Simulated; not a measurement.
# BeBH (singlet): B2PLYP, RKS PBE0, RPA-PBE over vertical spin and charge gaps and displaced geometries, cc-pVTZ

How well do these functionals follow the top wave-function level for BeBH (singlet) over vertical spin and charge gaps and displaced geometries?

Method: cc-pVTZ, all electrons in the functionals, frozen cores in the correlation of double hybrids and RPA; program: unnamed code, Gaussian basis.

The runs, in order: B2PLYP, RKS PBE0, RPA-PBE, at charge 0, singlet; charge 0, triplet; charge 1, doublet; displaced geometry v1; displaced geometry v2 (not every functional at every point).

28 further runs of the same task are left out: 10 for a known fault of the program, 9 that didn't finish, 9 set aside as unsound or not needed.

## 1. What is computed

The geometry is a PBE0/def2-TZVP stationary point (not a proven minimum).

3 atoms, charge 0, spin multiplicity 1.

Atoms are counted from 1 here; the program's logs count them from 0.

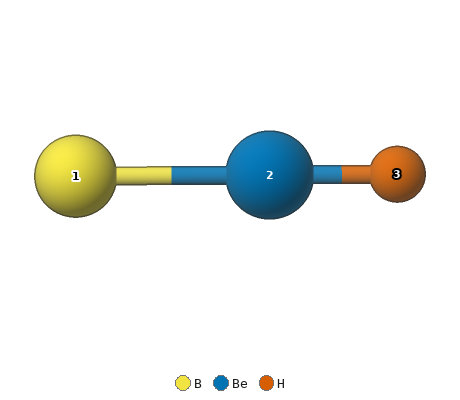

The geometry (boron yellow, beryllium blue, hydrogen orange); atoms are numbered from 1 in the order of the file.

No dispersion term is added.

The geometry shown and the zero of energy belong to the point charge 0, singlet. The yardstick, RCCSDT(Q), and other wave-function levels (R restricted, U unrestricted, valence and pair active spaces) come from earlier runs.

## 2. B2PLYP, charge 0, singlet

in.yaml

```yaml
crystal:
  periodic: [false, false, false]
  atoms:
    - {symbol: B, position_ang: [0.000000, 0.000000, 1.809825]}
    - {symbol: Be, position_ang: [0.000000, 0.000000, -0.232573]}
    - {symbol: H, position_ang: [0.000000, 0.000000, -1.577252]}
basis:
  gaussian: {orbitals: cc-pVTZ}
magnetization: {spin_polarized: true, initial_magnetization: 0}
hamiltonian: {xc: {name: B2PLYP}}
correlation: {electrons: outside_noble_gas}
```

On the command line:

```bash
$ dft run in.yaml --threads 1 --pin off --events-out ev --progress --plain --max-ram 2393MiB
```

The program printed:

```text
Functional definition: B2PLYP
  name "B2PLYP"
  cite "Grimme, J. Chem. Phys. 124, 034108 (2006) doi:10.1063/1.2148954"
  cite "Becke, Phys. Rev. A 38, 3098 (1988) doi:10.1103/PhysRevA.38.3098"
  cite "Lee, Yang & Parr, Phys. Rev. B 37, 785 (1988) doi:10.1103/PhysRevB.37.785"
  parameter a = 0.53
  parameter c = 0.27
  exchange = (1 - a)*b88_x + a*exact_x
  correlation = (1 - c)*lyp_c + c*(mp2_os + mp2_ss)
431 factors; integrals over basis functions are off by at most 1.3e-3 eV
mean field evaluation 1: about -1085.7093 eV, gradient 5.6e0 eV
mean field evaluation 2: about -1085.7071 eV, gradient 5.6e0 eV
mean field evaluation 4: about -1086.0918 eV, gradient 2.9e-1 eV
mean field evaluation 8: about -1086.0934 eV, gradient 2.2e-3 eV
mean field evaluation 16: about -1086.1939 eV, gradient 6.8e-1 eV
mean field evaluation 32: about -1086.0934 eV, gradient 9.1e-3 eV
mean field -1086.39313459 eV, -39.9242113124 hartree, gradient 5.7e-6 eV, S^2 0.740992; 8 other end points of the search recorded, 0 dependent functions left out
2 core orbitals not correlated: weight in the atoms' cores, before any rotation towards them, 1.000 or more for the frozen orbitals, at most 0.000 for the correlated occupied ones
reference -1086.39326651 eV, -39.9242161603 hartree; 3, 3 occupied and 69, 69 virtual orbitals, 431 factors
second order -3.17201615 eV of doubles, -0.00000000 eV of singles
Total energy: -1087.24971087 eV, -39.9556899101 hartree
```

It took 8.5 s on 1 thread of AMD EPYC, shared host.

From the report: ⟨S²⟩ of the determinant 0.741 (pure singlet: 0.00). The determinant is far from a pure spin state, so its energy mixes those of several spin states (harmless only where they are near-degenerate, as at dissociation).

## 3. B2PLYP, charge 0, triplet

in.yaml, as its differences from that of step 2:

```diff
@@ -8,3 +8,3 @@
   gaussian: {orbitals: cc-pVTZ}
-magnetization: {spin_polarized: true, initial_magnetization: 0}
+magnetization: {spin_polarized: true, initial_magnetization: 2}
 hamiltonian: {xc: {name: B2PLYP}}
```

Same command.

The program printed, shortened:

```text
Functional definition: B2PLYP
  name "B2PLYP"
  cite "Grimme, J. Chem. Phys. 124, 034108 (2006) doi:10.1063/1.2148954"
  cite "Becke, Phys. Rev. A 38, 3098 (1988) doi:10.1103/PhysRevA.38.3098"
  cite "Lee, Yang & Parr, Phys. Rev. B 37, 785 (1988) doi:10.1103/PhysRevB.37.785"
[...]
431 factors; integrals over basis functions are off by at most 1.3e-3 eV
[...]
mean field -1086.30329786 eV, -39.9209098736 hartree, gradient 2.1e-6 eV, S^2 2.005100; 2 other end points of the search recorded, 0 dependent functions left out
2 core orbitals not correlated: weight in the atoms' cores, before any rotation towards them, 1.000 or more for the frozen orbitals, at most 0.000 for the correlated occupied ones
reference -1086.30343099 eV, -39.9209147659 hartree; 4, 2 occupied and 68, 70 virtual orbitals, 431 factors
second order -3.14323636 eV of doubles, -0.00000000 eV of singles
Total energy: -1087.15210480 eV, -39.9521029534 hartree
```

Wall time 3.8 s (1 thread of AMD EPYC, shared host).

From the report: ⟨S²⟩ of the determinant 2.005 (pure triplet: 2.00).

From charge 0, singlet: +9.4 kJ/mol.

## 4. B2PLYP, charge 1, doublet

in.yaml, as its differences from that of step 3:

```diff
@@ -8,3 +8,4 @@
   gaussian: {orbitals: cc-pVTZ}
-magnetization: {spin_polarized: true, initial_magnetization: 2}
+total_charge: 1
+magnetization: {spin_polarized: true, initial_magnetization: 1}
 hamiltonian: {xc: {name: B2PLYP}}
```

Same command.

The program printed, shortened:

```text
Functional definition: B2PLYP
  name "B2PLYP"
  cite "Grimme, J. Chem. Phys. 124, 034108 (2006) doi:10.1063/1.2148954"
  cite "Becke, Phys. Rev. A 38, 3098 (1988) doi:10.1103/PhysRevA.38.3098"
  cite "Lee, Yang & Parr, Phys. Rev. B 37, 785 (1988) doi:10.1103/PhysRevB.37.785"
[...]
431 factors; integrals over basis functions are off by at most 1.3e-3 eV
[...]
mean field -1078.59174357 eV, -39.6375154803 hartree, gradient 1.5e-6 eV, S^2 0.756210; 2 other end points of the search recorded, 0 dependent functions left out
2 core orbitals not correlated: weight in the atoms' cores, before any rotation towards them, 1.000 or more for the frozen orbitals, at most 0.000 for the correlated occupied ones
reference -1078.59187766 eV, -39.6375204082 hartree; 3, 2 occupied and 69, 70 virtual orbitals, 431 factors
second order -2.51137579 eV of doubles, -0.00000000 eV of singles
Total energy: -1079.26994912 eV, -39.6624390748 hartree
```

It took 6.5 s on 1 thread of AMD EPYC, shared host.

From the report: ⟨S²⟩ of the determinant 0.756 (pure doublet: 0.75).

From charge 0, singlet: +769.9 kJ/mol.

## 5. B2PLYP, displaced geometry v1

in.yaml

```yaml
crystal:
  periodic: [false, false, false]
  atoms:
    - {symbol: B, position_ang: [-0.015433, -0.009008, 1.831465]}
    - {symbol: Be, position_ang: [-0.016266, -0.025151, -0.222086]}
    - {symbol: H, position_ang: [0.031698, 0.034159, -1.609379]}
basis:
  gaussian: {orbitals: cc-pVTZ}
magnetization: {spin_polarized: true, initial_magnetization: 0}
hamiltonian: {xc: {name: B2PLYP}}
correlation: {electrons: outside_noble_gas}
```

Same command.

The program printed, shortened:

```text
Functional definition: B2PLYP
  name "B2PLYP"
  cite "Grimme, J. Chem. Phys. 124, 034108 (2006) doi:10.1063/1.2148954"
  cite "Becke, Phys. Rev. A 38, 3098 (1988) doi:10.1103/PhysRevA.38.3098"
  cite "Lee, Yang & Parr, Phys. Rev. B 37, 785 (1988) doi:10.1103/PhysRevB.37.785"
[...]
433 factors; integrals over basis functions are off by at most 1.1e-3 eV
[...]
mean field -1086.35594103 eV, -39.9228444745 hartree, gradient 4.3e-10 eV, S^2 0.732052; 10 other end points of the search recorded, 0 dependent functions left out
2 core orbitals not correlated: weight in the atoms' cores, before any rotation towards them, 1.000 or more for the frozen orbitals, at most 0.000 for the correlated occupied ones
reference -1086.35607355 eV, -39.9228493442 hartree; 3, 3 occupied and 69, 69 virtual orbitals, 433 factors
second order -3.18078931 eV of doubles, -0.00000000 eV of singles
Total energy: -1087.21488666 eV, -39.9544101440 hartree
```

Run time: 72 s. Hardware: 1 thread of AMD EPYC, shared host.

From the report: ⟨S²⟩ of the determinant 0.732 (pure singlet: 0.00). The determinant is far from a pure spin state, so its energy mixes those of several spin states (harmless only where they are near-degenerate, as at dissociation).

From charge 0, singlet: +3.4 kJ/mol.

## 6. B2PLYP, displaced geometry v2

in.yaml

```yaml
crystal:
  periodic: [false, false, false]
  atoms:
    - {symbol: B, position_ang: [0.084376, 0.005225, 1.804823]}
    - {symbol: Be, position_ang: [-0.080498, 0.013599, -0.225982]}
    - {symbol: H, position_ang: [-0.003878, -0.018825, -1.578841]}
basis:
  gaussian: {orbitals: cc-pVTZ}
magnetization: {spin_polarized: true, initial_magnetization: 0}
hamiltonian: {xc: {name: B2PLYP}}
correlation: {electrons: outside_noble_gas}
```

The command is unchanged.

The program printed, shortened:

```text
Functional definition: B2PLYP
  name "B2PLYP"
  cite "Grimme, J. Chem. Phys. 124, 034108 (2006) doi:10.1063/1.2148954"
  cite "Becke, Phys. Rev. A 38, 3098 (1988) doi:10.1103/PhysRevA.38.3098"
  cite "Lee, Yang & Parr, Phys. Rev. B 37, 785 (1988) doi:10.1103/PhysRevB.37.785"
[...]
433 factors; integrals over basis functions are off by at most 1.1e-3 eV
[...]
mean field -1086.38453162 eV, -39.9238951593 hartree, gradient 1.3e-10 eV, S^2 0.742712; 10 other end points of the search recorded, 0 dependent functions left out
2 core orbitals not correlated: weight in the atoms' cores, before any rotation towards them, 1.000 or more for the frozen orbitals, at most 0.000 for the correlated occupied ones
reference -1086.38466339 eV, -39.9239000016 hartree; 3, 3 occupied and 69, 69 virtual orbitals, 433 factors
second order -3.17385901 eV of doubles, -0.00000000 eV of singles
Total energy: -1087.24160532 eV, -39.9553920368 hartree
```

It took 56 s on 1 thread of AMD EPYC, shared host.

From the report: ⟨S²⟩ of the determinant 0.743 (pure singlet: 0.00). The determinant is far from a pure spin state, so its energy mixes those of several spin states (harmless only where they are near-degenerate, as at dissociation).

From charge 0, singlet: +0.8 kJ/mol.

## 7. RKS PBE0, charge 0, singlet

in.yaml

```yaml
crystal:
  periodic: [false, false, false]
  atoms:
    - {symbol: B, position_ang: [0.000000, 0.000000, 1.809825]}
    - {symbol: Be, position_ang: [0.000000, 0.000000, -0.232573]}
    - {symbol: H, position_ang: [0.000000, 0.000000, -1.577252]}
basis:
  gaussian: {orbitals: cc-pVTZ}
hamiltonian: {xc: {name: PBE0}}
```

The command is unchanged.

The program printed:

```text
Functional definition: PBE0
  name "PBE0"
  cite "Adamo & Barone, J. Chem. Phys. 110, 6158 (1999) doi:10.1063/1.478522"
  cite "Perdew, Burke & Ernzerhof, Phys. Rev. Lett. 77, 3865 (1996) doi:10.1103/PhysRevLett.77.3865"
  parent pbe
  parameter a = 0.25
  parameter kappa = 0.804
  parameter beta = 0.06672455060314922
  exchange = (1 - a)*pbe_x(kappa = kappa, mu = beta*pi^2/3) + a*exact_x
  correlation = pbe_c(beta = beta)
434 factors; their error is unknown
mean field evaluation 1: about -1086.0309 eV, gradient 8.9e0 eV
mean field evaluation 2: about -1086.3273 eV, gradient 2.6e0 eV
mean field evaluation 4: about -1086.3557 eV, gradient 1.1e-1 eV
mean field evaluation 8: about -1086.3410 eV, gradient 1.6e-2 eV
mean field -1086.34095787 eV, -39.9222938534 hartree, gradient 2.4e-5 eV, S^2 0.000000; 0 other end points of the search recorded, 0 dependent functions left out
reference -1086.34098545 eV, -39.9222948670 hartree; 5, 5 occupied and 69, 69 virtual orbitals, 434 factors
Total energy: -1086.34098545 eV, -39.9222948670 hartree
```

It took 1.3 s on 1 thread of AMD EPYC, shared host.

## 8. RKS PBE0, displaced geometry v1

in.yaml

```yaml
crystal:
  periodic: [false, false, false]
  atoms:
    - {symbol: B, position_ang: [-0.015433, -0.009008, 1.831465]}
    - {symbol: Be, position_ang: [-0.016266, -0.025151, -0.222086]}
    - {symbol: H, position_ang: [0.031698, 0.034159, -1.609379]}
basis:
  gaussian: {orbitals: cc-pVTZ}
hamiltonian: {xc: {name: PBE0}}
```

Same command.

The program printed:

```text
Functional definition: PBE0
  name "PBE0"
  cite "Adamo & Barone, J. Chem. Phys. 110, 6158 (1999) doi:10.1063/1.478522"
  cite "Perdew, Burke & Ernzerhof, Phys. Rev. Lett. 77, 3865 (1996) doi:10.1103/PhysRevLett.77.3865"
  parent pbe
  parameter a = 0.25
  parameter kappa = 0.804
  parameter beta = 0.06672455060314922
  exchange = (1 - a)*pbe_x(kappa = kappa, mu = beta*pi^2/3) + a*exact_x
  correlation = pbe_c(beta = beta)
434 factors; their error is unknown
mean field evaluation 1: about -1086.0174 eV, gradient 8.8e0 eV
mean field evaluation 2: about -1086.3085 eV, gradient 2.7e0 eV
mean field evaluation 4: about -1086.3390 eV, gradient 1.2e-1 eV
mean field evaluation 8: about -1086.3238 eV, gradient 1.8e-2 eV
mean field evaluation 16: about -1086.3238 eV, gradient 1.9e-5 eV
mean field -1086.32378453 eV, -39.9216627447 hartree, gradient 1.9e-5 eV, S^2 0.000000; 0 other end points of the search recorded, 0 dependent functions left out
reference -1086.32381228 eV, -39.9216637646 hartree; 5, 5 occupied and 69, 69 virtual orbitals, 434 factors
Total energy: -1086.32381228 eV, -39.9216637646 hartree
```

It took 2.1 s on 1 thread of AMD EPYC, shared host.

From charge 0, singlet: +1.7 kJ/mol.

[end of part 1 of 2]
